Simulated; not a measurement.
## CuI: Wannier-function calculation

The run: Wannier-function calculation of CuI (F-43m, 2 atoms in the cell). Method and program: maximally localised Wannier functions of PBE bands, plane waves, PAW, no spin polarisation.

The structure derives from an entry of the Crystallography Open Database. The geometry comes from this level: r2SCAN. It belongs to a series of runs on one base structure; here: anion s p. Figures and captions count atoms from 1; the log counts them from 0 in places.

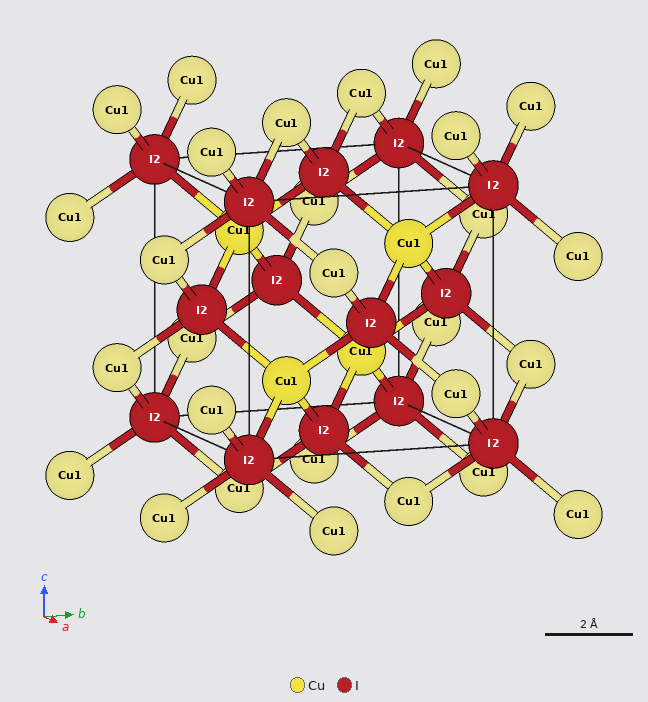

Fig. 1: The structure as given in the input (ball-and-stick view of the cell 4 times as large as that of the calculation, set on its symmetry axes, seen slightly off an axis; neighbours outside the cell are drawn fainter; atoms are numbered from 1 in the order of the input). An atom can appear more than once, as a periodic image.

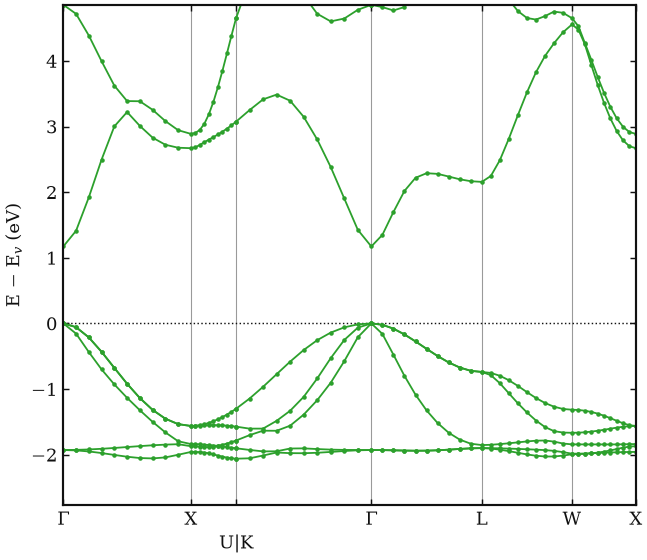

Fig. 2: Band structure along Γ–X–U|K–Γ–L–W–X, with energies from the valence-band top. There is a gap of 1.17 eV on this path, direct, at Γ.

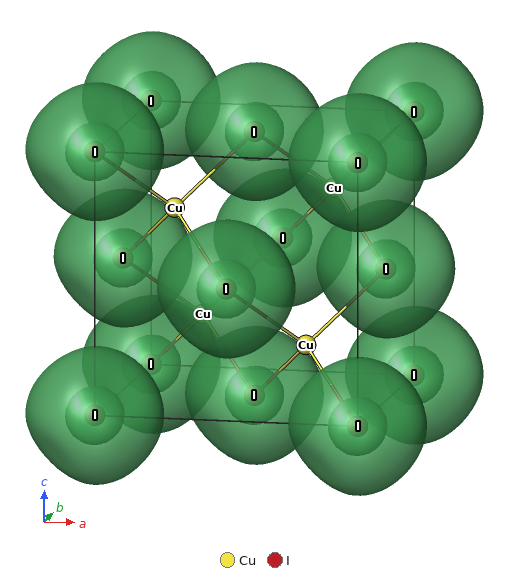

Fig. 3: Isosurface of the electron localisation function at 0.5 (green), seen slightly off an axis. Only the valence region is drawn (cores and ρ < 0.01 e/Å³ removed). Sticks mark near contacts. The outline is the cell set on symmetry axes. Profiles from the grid: Cu–I (2.61 Å): the ELF is about 0.55 at the midpoint. In a PAW calculation such maps are meaningful between the atoms, not at the nuclei.

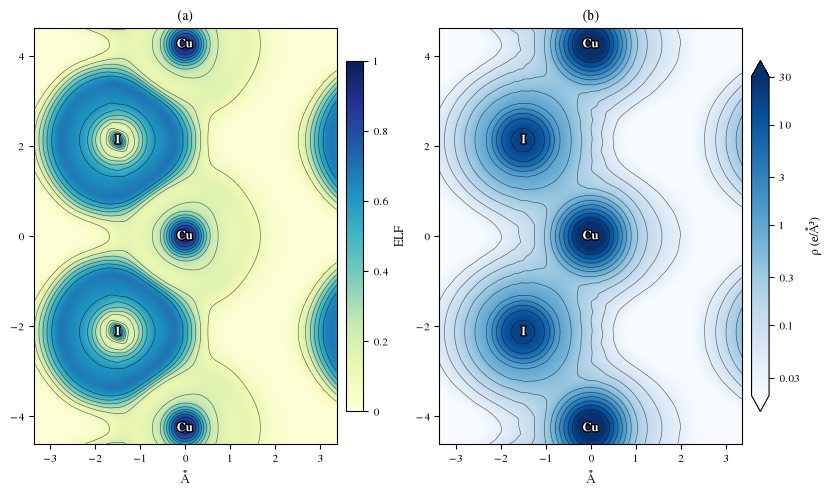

Fig. 4: (a) ELF; (b) valence electron density on the (011) plane of the conventional cell. The section cuts through Cu and I sites. Cu–I (2.61 Å): the density is about 0.42 e/Å³ at the midpoint, with its minimum of 0.37 e/Å³ about 1.1 Å from Cu; the ELF is about 0.55 at the midpoint. Away from the nuclei the density in this plane falls to 0.009 e/Å³ at its lowest. The strong features right at Cu lie inside the PAW spheres (semicore, d or f shells) and say nothing about bonding.

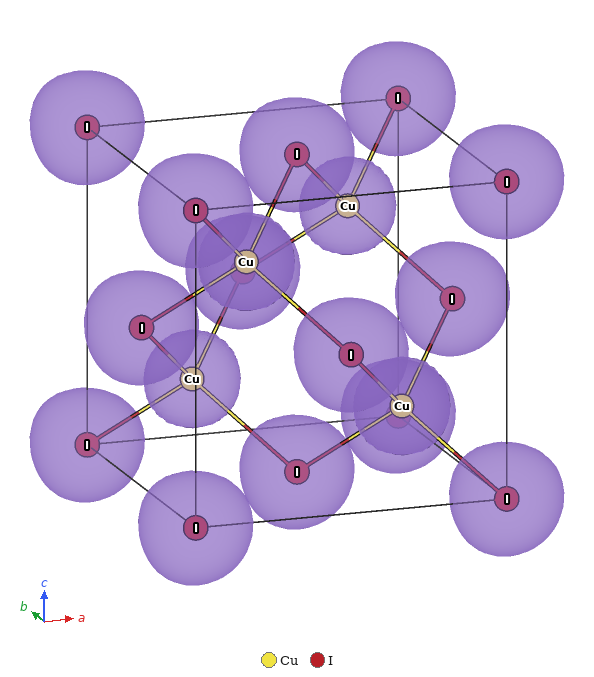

Fig. 5: Isosurface of the valence charge density (pseudo) at 0.6 e/Å³ (purple), seen slightly off an axis. Sticks mark near contacts. The outline is the cell set on symmetry axes. At this value the density breaks into separate islands; it holds about 80 % of the electrons treated as valence (semicore included). It is pinched off along the Cu–I (2.61 Å) contacts. On the grid the lowest density along these lines, outside the cores, is 0.37 e/Å³ (Cu–I, 2.61 Å).

The input and output of the run follow.

### Input file
```yaml
crystal:
  lattice:
    - [0.0, 3.0120429033, 3.0120429033]
    - [3.0120429033, 0.0, 3.0120429033]
    - [3.0120429033, 3.0120429033, 0.0]
  atoms:
    - { symbol: Cu, position: [0.25, 0.25, 0.25] }
    - { symbol: I, position: [0.0, 0.0, 0.0] }
kpoints:
  mp_grid: { grid: [6, 6, 6] }
  band_path:
    path:
      - [[0.0, 0.0, 0.0], [-0.5, -0.5, -4.229166214228e-34], [-0.375, -0.375, 0.25]]
      - [[-0.375, 4.640441253441e-17, 0.375], [0.0, 0.0, 0.0], [1.319559510311e-17, 1.319559510311e-17, 0.5], [-0.5, -0.25, 0.25], [-0.5, -0.5, -4.229166214228e-34]]
    npoints: 10
hamiltonian:
  xc: pbe
scf:
  occupations: { method: fixed }
  n_extra_bands: 6
output:
  forces: false
  stress: false
  eigenvalues: true
  wannier:
    kmesh: [4, 4, 4]
    projections: [{ species: I, l: s, shell: 5 }, { species: I, l: p, shell: 5 }]
    minimise: true
    write_hr: true
    conv_tol: 1.0e-08
    max_iter: 3000
  write_density: true
  write_potential: true
  elf: true
  volumetric_format: npy
```

### File wannier.win
```
! dft wannier90 interface
! projections by site (counted from 0) and shell: 1 5S, 1 5P
! states of the run's bands (counted from 1): 10-13
! their least projectability: 0.4145
num_bands = 4
num_wann  = 4
num_iter  = 2000
conv_tol = 1e-8
conv_window = 5
guiding_centres = true
write_hr = true

begin unit_cell_cart
Ang
                      0.0             3.0120429033             3.0120429033
             3.0120429033                      0.0             3.0120429033
             3.0120429033             3.0120429033                      0.0
end unit_cell_cart

begin atoms_frac
Cu                      0.25                     0.25                     0.25
I                        0.0                      0.0                      0.0
end atoms_frac

mp_grid = 4 4 4
```

Command:
```bash
dft run input.yaml --threads 4 --pin off --max-ram 3686MiB --backend cpu --events-out ev --progress --plain --runs-dir out
```

### Log
```
scf.n_extra_bands = 6 over 18 filled bands (N_el = 36.0): the run solves 24 bands
Engine: dft, aarch64-unknown-linux-gnu
Pseudopotentials: kind: paw
Pseudopotential: Cu, paw, valence charge 19, recommended cutoff 420 eV (normal), Cu.paw
Pseudopotential: I, paw, valence charge 17, recommended cutoff 420 eV (normal), I.paw
Functional definition: PBE
  parameter kappa = 0.804
  parameter beta = 0.06672455060314922
  exchange = pbe_x(kappa = kappa, mu = beta*pi^2/3)
  correlation = pbe_c(beta = beta)
Crystal: 2 atoms, lattice volume = 54.653 Å³
Basis set: ecut = 420 eV, 1067 PW (Γ)
Bands: 24, of which v1, the nominal top of the filled ones, is band 18 counted from 1 (17 counted from 0)
Symmetry: 24 space group operations
Space group: F-43m (ITA 216), of the structure as read, at distance tolerance 3.8e-5 Å
k-points: 16 of 216 (time reversal used)
Non-local potential: Cu, projectors of the file, l = 0: 3, l = 1: 2, l = 2: 3, l = 3: 1
Non-local potential: I, projectors of the file, l = 0: 2, l = 1: 2, l = 2: 2, l = 3: 2
PAW form: soft (Blöchl's): semilocal exchange-correlation on the pseudo side does not see the compensation charge
PAW one-centre angular grid: Cu, 590 points (default); XC on 64 Gauss nodes
PAW one-centre angular grid: I, 590 points (default); XC on 64 Gauss nodes
Initial density: superposition of atomic densities (neutral atoms: chi_scale 0, normalization atom), corrected by the library's trained network
Initial wavefunctions: pseudopotential atomic-orbital guess
Functional: x = pbe(κ = 0.804, μ = 0.2195149727645171), c = pbe(β = 0.06672455060314922)
SCF iter   1: F=—  HF=-14138.358792 eV  |F-HF|=—  |Δ(HF+E_count)|=         —  Δρ=1.20e-3  dr2=5.89e-4  ethr=1.77e-3  ⟨swp⟩=5.1  Hψ=1527  notcnv=0  defer=60
preconditioner: auto → none  [insulator: Δε(μ)=1.182 eV  Ē_g=10.543 eV  n_scr=14 (ndim 8)  ℏωp=21.3 eV  f_vac=0.175  ε∞_Penn≈5.1]
SCF iter   2: F=—  HF=-14138.358955 eV  |F-HF|=—  |Δ(HF+E_count)|=   1.63e-4  Δρ=2.07e-3  dr2=1.45e-3  ethr=1.64e-6  ⟨swp⟩=3.0  Hψ=878  notcnv=0  defer=60
SCF iter   3: F=—  HF=-14138.358637 eV  |F-HF|=—  |Δ(HF+E_count)|=   3.18e-4  Δρ=1.98e-4  dr2=1.57e-5  ethr=1.64e-6  ⟨swp⟩=2.0  Hψ=659  notcnv=0  defer=60
SCF iter   4: F=—  HF=-14138.358666 eV  |F-HF|=—  |Δ(HF+E_count)|=   2.86e-5  Δρ=6.92e-5  dr2=1.56e-6  ethr=4.35e-8  ⟨swp⟩=2.0  Hψ=515  notcnv=0  defer=60
SCF iter   5: F=—  HF=-14138.358673 eV  |F-HF|=—  |Δ(HF+E_count)|=   6.76e-6  Δρ=2.76e-5  dr2=3.93e-7  ethr=4.34e-9  ⟨swp⟩=2.0  Hψ=515  notcnv=0  defer=60
SCF iter   6: F=-14138.358673 eV  HF=-14138.358673 eV  |F-HF|=1.16e-8  |Δ(HF+E_count)|=   5.91e-7  Δρ=3.27e-6  dr2=3.98e-9  ethr=2.78e-10  ⟨swp⟩=9.1  Hψ=1948  notcnv=0
SCF 1 converged in 6 iterations: F = -14138.358673 eV  dr2 = 3.98e-9
  greatest PAW one-centre occupation: 1.000 electrons in one spin orbital (limit 2), on the Cu atom at site 0 (counted from 0), in its partial waves of l = 0
NSCF: frozen V_eff on 62 k-points
NSCF: frozen V_eff on 10 k-points
the Wannier pass solved 10 of the 64 points of its mesh, and has the states at the others by symmetry: states obtained by the crystal's operations at points that were solved too leave a residual of 3.08e-13 eV (read by the count's bands and the next), within 6.67e-6 eV
SCF converged after 6 iterations
Free energy (F): -14138.358673 eV
Harris-Foulkes:  -14138.358673 eV  (|F-HF|=1.16e-8)
Internal energy: -14138.358673 eV  (E = F + TS)
E sigma→0 (E₀):  -14138.358673 eV
Fermi energy:    8.440406 eV
--- Per-component energies (eV) ---
  E_band       = -859.673208
  E_kinetic    = 489.755415
  E_local      = -7576.549330  (includes V_loc(G=0)·N_el)
  E_nonlocal   = 313.293850
  E_hartree    = 3523.607369
  E_xc         = -215.479187
  E_vxc        = -241.380512  (∫ρ·V_xc dr)
  E_paw        = -6492.020840  (= ΣΔE_a)
  E_vpaw       = -892.005787  (= ΣTr[D̂ρ^β])
  E_aug_tail   = 0.000224  (compensation charges beyond the density's cutoff)
  E_ewald      = -4180.966175
  E_smearing   = -0.000000  (= −TS)
  E_closure    = 0.000000  (closes the sum)
  Σ components = -14138.358673   (vs F -14138.358673, Δ=0.00e0)
--- Band table (eV; the first three rows and the last of 16) ---
  k-point 0: bands = ["-103.1189", "-60.5321", "-60.5321", "-60.5321", "-37.3503", "-37.3503", "-37.3503", "-37.3450", "-37.3450", "-5.6922", "4.7004", "4.7004", "4.7004", "6.5109", "6.5109", "8.4404", "8.4404", "8.4404", "9.6125", "13.2950", "13.2950", "13.2950", "16.5929", "18.1914"]
  k-point 1: bands = ["-103.1189", "-60.5321", "-60.5321", "-60.5321", "-37.3503", "-37.3502", "-37.3502", "-37.3450", "-37.3450", "-5.5611", "4.1912", "4.7107", "4.7107", "6.5015", "6.5015", "7.5395", "8.2378", "8.2378", "10.5417", "13.3195", "13.6520", "13.6520", "17.2651", "17.2651"]
  k-point 2: bands = ["-103.1189", "-60.5321", "-60.5321", "-60.5321", "-37.3503", "-37.3501", "-37.3501", "-37.3449", "-37.3449", "-5.2722", "3.1990", "4.7239", "4.7239", "6.5128", "6.5128", "6.8186", "7.8761", "7.8761", "10.6929", "13.9145", "13.9145", "14.9202", "17.0671", "17.7604"]
  k-point 15: bands = ["-103.1189", "-60.5321", "-60.5321", "-60.5321", "-37.3505", "-37.3499", "-37.3497", "-37.3451", "-37.3447", "-4.9106", "3.0287", "4.0542", "4.5252", "6.4622", "6.4637", "6.5965", "6.7949", "7.0839", "12.2801", "12.3735", "15.5730", "15.6378", "18.7480", "20.2780"]
Wannier search: line search 1 of at most 3000: gauge-dependent spread (as the search counts it) 2.7044875 Å², largest recent change 1.9e-2 Å² and fall left 3.5e-5 Å² against conv_tol 1.0e-8 Å², 0 stops escaped
```

### File v_z.tsv
```
# z_ang	v_es[eV]	v_tot[eV]
# format = dft-planar-average/11
# xc	pbe
# density_cutoff_ev	1680
# datasets	Cu=:simpson_from_first_knot:soft	I=:simpson_from_first_knot:soft
# lattice	0.000000000	3.012042903	3.012042903
# lattice	3.012042903	0.000000000	3.012042903
# lattice	3.012042903	3.012042903	0.000000000
# sites	2
# site	29	1.506021452	1.506021452	1.506021452
# site	53	0.000000000	0.000000000	0.000000000
0.000000	5.671088e0	-5.336551e0
0.141989	4.809853e0	-6.465818e0
0.283978	3.559236e0	-7.918852e0
0.425967	2.189208e0	-9.408280e0
0.567956	1.044009e0	-1.057455e1
0.709945	3.915403e-1	-1.114964e1
0.851934	3.503479e-1	-1.101324e1
0.993923	8.921111e-1	-1.018562e1
1.135913	1.871107e0	-8.806999e0
1.277902	3.082914e0	-7.072357e0
1.419891	4.377975e0	-5.158747e0
1.561880	5.741667e0	-3.124508e0
1.703869	7.187063e0	-9.828127e-1
1.845858	8.607610e0	1.114073e0
1.987847	9.821190e0	2.948145e0
2.129836	1.068822e1	4.309479e0
2.271825	1.118494e1	5.067830e0
2.413814	1.141090e1	5.382691e0
2.555803	1.145016e1	5.448491e0
2.697792	1.130442e1	5.196862e0
2.839781	1.093883e1	4.546795e0
2.981770	1.028416e1	3.502579e0
3.123759	9.359297e0	2.119862e0
3.265748	8.330971e0	5.792659e-1
3.407738	7.411484e0	-8.933216e-1
3.549727	6.744450e0	-2.139975e0
3.691716	6.366250e0	-3.070732e0
3.833705	6.221127e0	-3.703566e0
3.975694	6.181410e0	-4.161286e0
4.117683	6.074380e0	-4.622007e0
```

### File wannier.spreads.toml
```
omega_i_ang2 = 6.918027896539257
omega_d_ang2 = 0.03992273773574966
omega_od_ang2 = 0.6009723888395759
omega_total_ang2 = 7.558923023114583
least_projectability = 0.41446985283634336
b_vectors_match_mmn = true
n_iter = 20
converged = true
rejected_fitted_steps = 1

[[wannier]]
r = [-0.45620037326713975, -0.4562003731029758, 0.4562003720977125]
spread = 1.8897307546940831

[[wannier]]
r = [0.4562003719720843, -0.45620037233266764, -0.45620037383063167]
spread = 1.8897307558778054

[[wannier]]
r = [-0.4562003721723244, 0.4562003742787829, -0.45620037164285393]
spread = 1.8897307561736794

[[wannier]]
r = [0.4562003735121962, 0.4562003711866296, 0.4562003733137486]
spread = 1.8897307563691181

[[curvature_check]]
after_line_search = 8
omega_tilde_before_ang2 = 2.7044373050817603
krylov_steps = 28
lowest_ritz_value_ang2 = -2.7636914760310685
residual_ang2 = 6.036951461018296e-10
settled = true
first_negative_step = 2
curvature_along_ang2 = -1.3364517833092644
angle_rad = 1.4859651550133126
omega_tilde_after_ang2 = 1.7242236373563173
outcome = "escaped"

[[curvature_check]]
after_line_search = 20
omega_tilde_before_ang2 = 0.6408951265753255
krylov_steps = 14
lowest_ritz_value_ang2 = 1.9175812236381815
residual_ang2 = 2.464634079193131e-8
settled = true
outcome = "no-negative-curvature"
```

### Results in brief

| quantity | value |
| --- | --- |
| outcome | converged |
| space group (tolerance 0.01 Å) | F-43m (216) |
| electrons treated | 36 |
| free energy | −14138.3587 eV |
| total spread of the Wannier functions | 7.559 Å² |
| Fermi energy | 8.440 eV |
| gap on the k-point mesh | 1.17 eV |
| hardware | 4 threads of Arm Neoverse V2, 24 GiB of memory available, shared host |
| wall time | 1.6 s (CPU time 5.3 s) |
| peak memory | 0.33 GiB |

Spin-orbit coupling is left out, which matters for I.
